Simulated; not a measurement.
# Al3Ru2: single-point calculation

- system: Al3Ru2 (C2/m, 5 atoms in the cell)
- method: DFT PBE, scalar-relativistic, plane waves, PAW, PAW set soft_1, no spin polarisation

The structure derives from a Materials Project entry. Figures and captions count atoms from 1; the log counts them from 0 in places.

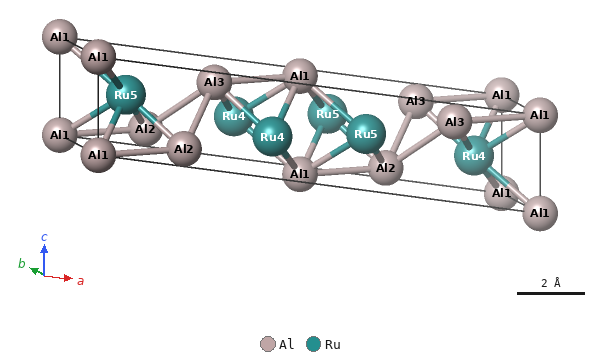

Fig. 1: The input geometry (ball-and-stick view of the cell 2 times as large as that of the calculation, set on its symmetry axes, seen slightly off an axis; atoms are numbered from 1 in the order of the input).

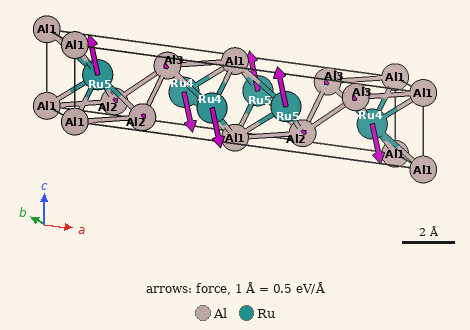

Fig. 2: Forces on the atoms as pink arrows (ball-and-stick view of the cell 2 times as large as that of the calculation, set on its symmetry axes, seen slightly off an axis; atoms are numbered from 1 in the order of the input). The largest act on Ru4, Ru5 (0.83 eV/Å). The geometry is not a stationary point of this energy.

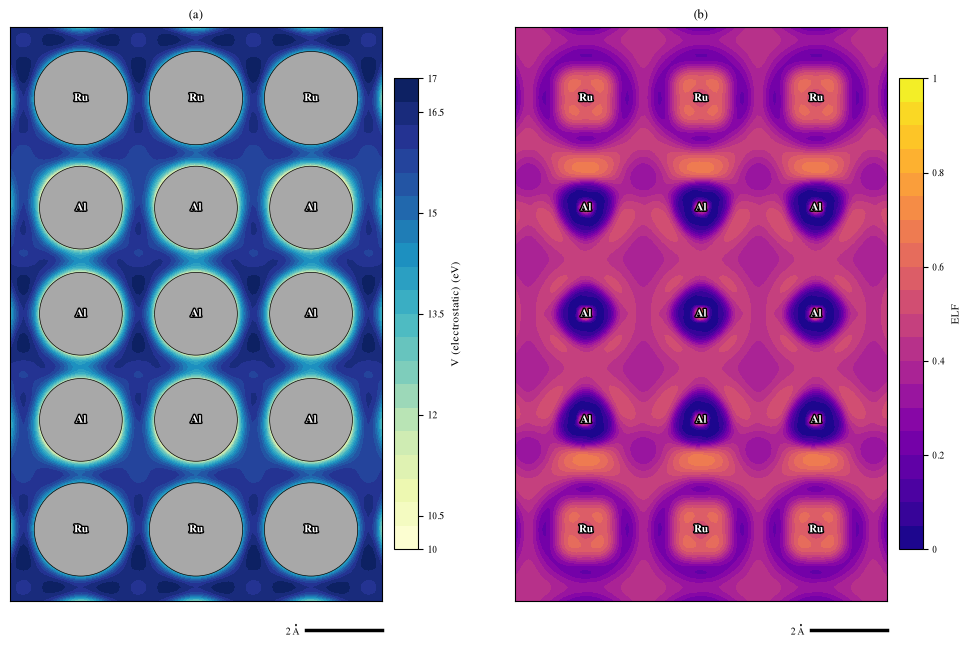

Fig. 3: (a) electrostatic potential energy of an electron; (b) electron localisation function on the (101̄) plane of the conventional cell. Grey discs, where drawn, cover atomic cores. The section cuts through Al and Ru sites. Al–Al (2.78 Å): the ELF is about 0.45 at the midpoint; no shared electron pair. The strong features right at Ru lie inside the PAW spheres (semicore, d or f shells) and say nothing about bonding. Outside the cores the potential energy rises away from the atoms and is highest about 1.7 Å from the nearest atoms; outside the discs it spans about 7 eV, and its zero is arbitrary. In a PAW calculation such maps are meaningful between the atoms, not at the nuclei.

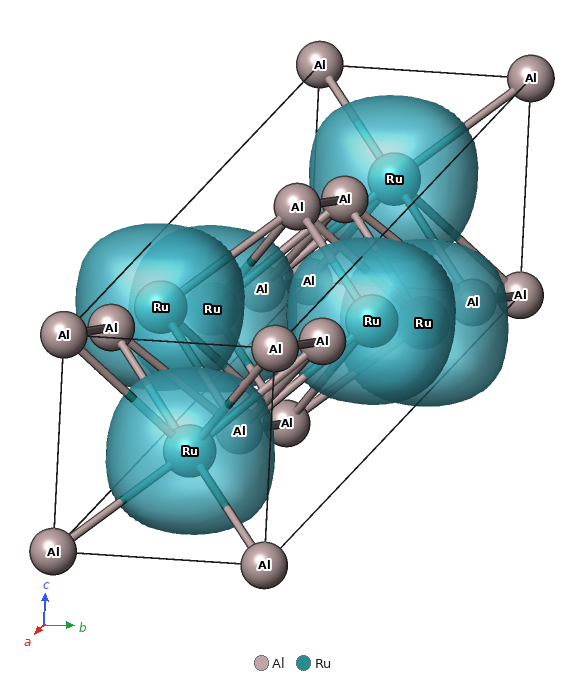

Fig. 4: Isosurface of the valence electron density at 0.4 e/Å³ (cyan), seen slightly off an axis. Sticks mark near contacts. The outline is the cell set on symmetry axes. At this value the density breaks into separate islands; it holds about 70 % of the electrons treated as valence (semicore included). It is pinched off along the Al–Ru (2.45 Å), Al–Al (2.63 Å), Al–Ru (2.51 Å) and Al–Ru (2.57 Å) contacts. On the grid the lowest density along these lines, outside the cores, is 0.34 e/Å³ (Al–Ru, 2.45 Å), 0.22 e/Å³ (Al–Al, 2.63 Å), 0.3 e/Å³ (Al–Ru, 2.51 Å) and 0.27 e/Å³ (Al–Ru, 2.57 Å).

The input that produced these results follows, with the program's output.

### Input file
```yaml
crystal:
  lattice:
    - [-1.5092718085, 1.5092718085, 7.1790225487]
    - [1.5092718085, -1.5092718085, 7.1790225487]
    - [1.5092718085, 1.5092718085, -7.1790225487]
  atoms:
    - { symbol: Al, position: [0.0, 0.0, 0.0] }
    - { symbol: Al, position: [0.8061065142, 0.8206397174, 0.0145332032] }
    - { symbol: Al, position: [0.1938934858, 0.1793602826, -0.0145332032] }
    - { symbol: Ru, position: [0.6059929233, 0.5758125146, -0.0301804087] }
    - { symbol: Ru, position: [0.3940070767, 0.4241874854, 0.0301804087] }
basis:
  ecutwfc: 420
kpoints:
  mp_grid: { grid: [18, 18, 18] }
hamiltonian:
  xc: pbe
  pseudopotentials: { kind: paw, paw: { folder: soft_1 } }
scf:
  occupations: { method: gaussian, width: 0.15 }
output:
  forces: true
  stress: true
  eigenvalues: true
  write_density: true
  write_potential: true
  elf: true
  volumetric_format: npy
```

Launched with:
```bash
dft run input.yaml --threads 4 --pin off --max-ram 8192MiB --backend cpu --events-out ev --progress --plain --runs-dir out
```

### Log
```
basis.fft_grid_basis auto: the FFT boxes are laid along the combinations [[1, -1, 0], [0, 1, 0], [1, 0, 1]] of the cell's own vectors, 4.269, 7.490 and 3.019 Å long. The dense box has 30×54×24 points. Along the cell's own vectors, as sized, it would have 54×54×54, 4.05 times as many. Of the 4 symmetry operations that the crystal satisfies within crystal.symmetry.tolerance (time reversal apart; of a slab, those that keep its plane) the dense box along the cell's own vectors carries 4, and the one as laid loses 2 of those. basis.fft_grid_basis: typed keeps the cell's own vectors: state it where this run's energies or levels are differenced outside the engine with another run's, or held beside a run that keeps those vectors. Those combinations have planes normal to reciprocal vector 3, as the cell's own vectors have. Each planar average written beside output.write_density, output.write_potential has a row for each plane of the box: 24. The volumetric files lie along those combinations, not along the cell's own vectors: a cube or XSF file states them, and fields.json those of NumPy files.
Engine: dft, aarch64-unknown-linux-gnu
Pseudopotentials: kind: paw
Pseudopotential: Al, paw, valence charge 3, recommended cutoff 420 eV (normal), [file]
Pseudopotential: Ru, paw, valence charge 16, recommended cutoff 420 eV (normal), [file]
Functional definition: PBE
  parameter kappa = 0.804
  parameter beta = 0.06672455060314922
  exchange = pbe_x(kappa = kappa, mu = beta*pi^2/3)
  correlation = pbe_c(beta = beta)
Crystal: 5 atoms, lattice volume = 65.412 Å³
Basis set: ecut = 420 eV, 1275 PW (Γ), FFT grids on a1−a2, a2, a1+a3, exchange–correlation on 60×108×48 points (8 copies of the dense FFT grid, shifted against one another)
Bands: 26, of which v1, the nominal top of the filled ones, is band 21 counted from 1 (20 counted from 0)
Symmetry: 4 space group operations
Space group: C2/m (ITA 12), of the structure as read, at distance tolerance 4.0e-5 Å
k-points: 1550 of 5832
Non-local potential: Al, projectors of the file, l = 0: 2, l = 1: 2, l = 2: 1
Non-local potential: Ru, projectors of the file, l = 0: 3, l = 1: 2, l = 2: 2, l = 3: 1
PAW form: soft (Blöchl's): semilocal exchange-correlation on the pseudo side does not see the compensation charge
PAW one-centre angular grid: Al, 110 points (default); XC on 64 Gauss nodes
PAW one-centre angular grid: Ru, 590 points (default); XC on 64 Gauss nodes
Initial density: superposition of atomic densities (chi_scale 0.1, normalization cell, long waves kept (reshape's long-wave potential 0.10 eV rms))
Initial wavefunctions: pseudopotential atomic-orbital guess
Functional: x = pbe(κ = 0.804, μ = 0.2195149727645171), c = pbe(β = 0.06672455060314922)
SCF iter   1: F=—  HF=-13375.573481 eV  |F-HF|=—  |Δ(HF+E_count)|=         —  Δρ=1.17e-1  dr2=1.37e1  ethr=3.10e-3  ⟨swp⟩=6.2  Hψ=182280  notcnv=0
preconditioner: auto → Kerker (q_TF=auto, 2.524 Å⁻¹)  [metal: Δε(μ)=0.002 eV  Ē_g=6.873 eV  σ=0.150 eV  W_gap=0.01  n_scr=20 (ndim 8)  ℏωp=23.0 eV  f_vac=0.000  D(μ)=2.93/eV (n_scr^D=22)]
SCF iter   2: F=—  HF=-13373.653793 eV  |F-HF|=—  |Δ(HF+E_count)|=    1.92e0  Δρ=5.28e-2  dr2=2.81e0  ethr=3.10e-3  ⟨swp⟩=2.8  Hψ=89518  notcnv=0  defer=1599
SCF iter   3: F=—  HF=-13373.170402 eV  |F-HF|=—  |Δ(HF+E_count)|=   4.83e-1  Δρ=8.61e-3  dr2=6.57e-2  ethr=3.10e-3  ⟨swp⟩=2.2  Hψ=62424  notcnv=0  defer=1599
SCF iter   4: F=—  HF=-13373.158343 eV  |F-HF|=—  |Δ(HF+E_count)|=   1.21e-2  Δρ=1.53e-3  dr2=2.91e-3  ethr=1.60e-4  ⟨swp⟩=1.1  Hψ=53017  notcnv=0  defer=1595
SCF iter   5: F=—  HF=-13373.157570 eV  |F-HF|=—  |Δ(HF+E_count)|=   7.73e-4  Δρ=4.21e-4  dr2=1.37e-4  ethr=7.10e-6  ⟨swp⟩=2.0  Hψ=56489  notcnv=0  defer=1595
SCF iter   6: F=—  HF=-13373.157519 eV  |F-HF|=—  |Δ(HF+E_count)|=   5.04e-5  Δρ=9.01e-5  dr2=7.68e-6  ethr=3.34e-7  ⟨swp⟩=2.1  Hψ=59289  notcnv=0  defer=1595
SCF iter   7: F=—  HF=-13373.157488 eV  |F-HF|=—  |Δ(HF+E_count)|=   3.19e-5  Δρ=2.50e-5  dr2=4.89e-7  ethr=1.87e-8  ⟨swp⟩=2.4  Hψ=61370  notcnv=0  defer=1595
SCF iter   8: F=-13373.157487 eV  HF=-13373.157487 eV  |F-HF|=1.92e-8  |Δ(HF+E_count)|=   1.49e-7  Δρ=4.98e-6  dr2=2.30e-8  ethr=2.44e-10  ⟨swp⟩=12.8  Hψ=278693  notcnv=0
SCF 1 converged in 8 iterations: F = -13373.157487 eV  dr2 = 2.30e-8
  greatest PAW one-centre occupation: 1.000 electrons in one spin orbital (limit 2), on the Ru atom at site 4 (counted from 0), in its partial waves of l = 0
SCF converged after 8 iterations
Free energy (F): -13373.157487 eV
Harris-Foulkes:  -13373.157487 eV  (|F-HF|=1.92e-8)
Internal energy: -13373.140629 eV  (E = F + TS)
E sigma→0 (E₀):  -13373.149058 eV
Entropy (-TS):   -0.016859 eV (-3.372 meV/atom)
Fermi energy:    15.274184 eV
--- Per-component energies (eV) ---
  E_band       = -246.148305
  E_kinetic    = 1006.593419
  E_local      = -4068.158121  (includes V_loc(G=0)·N_el)
  E_nonlocal   = 861.209699
  E_hartree    = 1534.817832
  E_xc         = -459.912956
  E_vxc        = -526.459222  (∫ρ·V_xc dr)
  E_paw        = -8415.646642  (= ΣΔE_a)
  E_vpaw       = -588.981603  (= ΣTr[D̂ρ^β])
  E_aug_tail   = 0.001340  (compensation charges beyond the density's cutoff)
  E_ewald      = -3832.045200
  E_smearing   = -0.016859  (= −TS)
  E_closure    = 0.000000  (closes the sum)
  Σ components = -13373.157487   (vs F -13373.157487, Δ=0.00e0)
--- Forces (eV/Å), atoms counted from 1 ---
  atom   1  Al     0.00000000     0.00000000     0.00000000
  atom   2  Al    -0.05455574     0.00000000    -0.07752411
  atom   3  Al     0.05455574     0.00000000     0.07752411
  atom   4  Ru     0.81463256     0.00000000    -0.17896834
  atom   5  Ru    -0.81463256     0.00000000     0.17896834
  max |Σ_I F_I| component: 0.00e0 eV/Å
--- Stress (GPa, compression-positive) ---
       13.686640       0.000000      -2.307393
        0.000000      14.297037       0.000000
       -2.307394       0.000000       7.635013
  P = ⅓ Tr σ = 11.8729 GPa (118.729 kbar)
--- Band table (eV; the first three rows and the last of 1550) ---
  k-point 0: bands = ["-56.5912", "-56.5852", "-26.6845", "-26.6034", "-26.5784", "-26.5713", "-26.5700", "-26.5697", "4.7160", "7.6518", "7.9334", "11.3649", "11.6671", "11.9070", "13.5122", "13.9090", "13.9596", "14.3996", "14.4000", "15.1577", "15.2752", "18.4742", "19.7976", "20.9159", "20.9716", "21.2157"]
  k-point 1: bands = ["-56.5904", "-56.5844", "-26.6831", "-26.6040", "-26.5838", "-26.5767", "-26.5750", "-26.5737", "4.8250", "7.7197", "8.0546", "11.4127", "11.7125", "11.9440", "13.4811", "13.8234", "13.9666", "14.3028", "14.3510", "15.0059", "15.1390", "18.6301", "19.8491", "20.0875", "20.6433", "21.4065"]
  k-point 2: bands = ["-56.5880", "-56.5820", "-26.6793", "-26.6091", "-26.5992", "-26.5921", "-26.5898", "-26.5809", "5.1472", "7.9182", "8.4067", "11.5502", "11.8458", "12.0406", "13.3807", "13.5522", "14.0040", "14.0906", "14.2341", "14.5801", "14.7535", "18.9897", "19.2156", "20.0199", "20.1839", "20.9155"]
  k-point 1549: bands = ["-56.5912", "-56.5852", "-26.6828", "-26.6048", "-26.5784", "-26.5713", "-26.5704", "-26.5697", "5.1502", "6.0607", "9.7692", "10.9839", "11.5818", "12.0102", "13.1368", "13.7029", "13.7378", "14.6863", "14.7072", "15.1727", "15.2608", "17.4738", "19.9547", "20.0577", "21.0148", "21.9911"]
```

### Results in brief

- outcome: converged
- space group (tolerance 0.01 Å): C2/m (12)
- electrons treated: 41
- free energy: −13373.1575 eV
- Fermi energy: 15.274 eV
- gap on the k-point mesh: none (metallic)
- pressure: 11.87 GPa
- largest force (length of the vector): 0.834 eV/Å
- hardware: 4 threads of Arm Neoverse V2, 24 GiB of memory available, shared host
- wall time: 43 s (CPU time 2.8 min)
- peak memory: 1.9 GiB

### Remarks

The cell is under a pressure of 11.9 GPa at this level, so it is not at its equilibrium volume.
